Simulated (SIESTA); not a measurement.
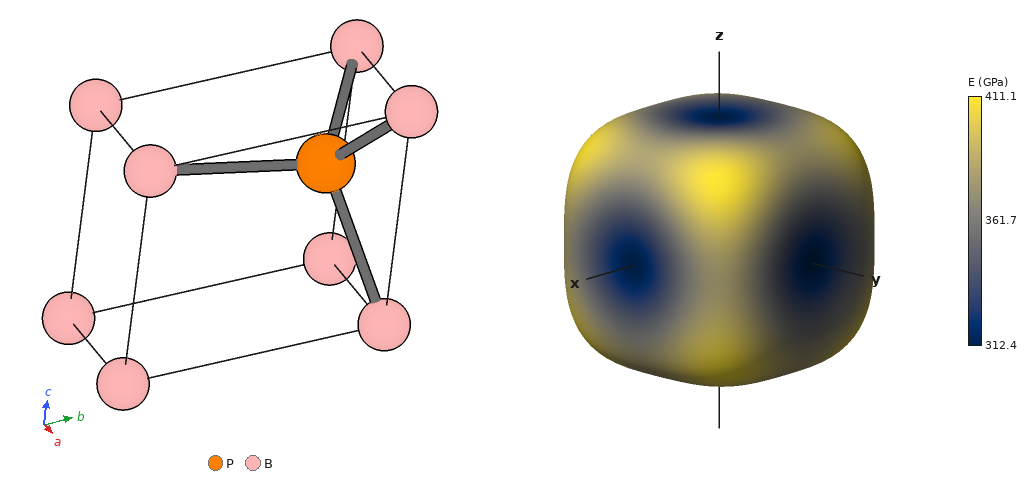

The figure shows the Young's modulus as a surface whose radius and colour give its value in each direction for BP, space group F-43m (No. 216). The cell is drawn beside the plot.

Structure:
```xyz
2
Lattice="0.0000 2.2593 2.2593 2.2593 0.0000 2.2593 2.2593 2.2593 0.0000" Properties=species:S:1:pos:R:3 pbc="T T T"
P     3.3889    3.3889    3.3889
B     0.0000    0.0000    0.0000
```

How it was computed, with SIESTA 5.4.2: DFT in numerical atomic orbitals with pseudopotentials, no spin polarisation; elastic constants in Voigt order on the axes of the given cell. Level: LDA.

k mesh 8×8×8; occupations Fermi–Dirac; smearing width 0.05 eV; potentials PseudoDojo 0.4 standard NC; program settings basis DZP, mesh cutoff 500 Ry.

### How anisotropic is Young's modulus?

Over all directions E runs from 312 to 411 GPa, a ratio of 1.32.

### What is E along the Cartesian axes and along their diagonal?

E is 312 GPa along x, y and z alike, and 411 GPa along the body diagonal x + y + z.

The LDA elastic-constant run behind this (2 atoms in its input) took 12 min on one thread of Arm Neoverse V1. The host was shared with other jobs, which can slow a run.
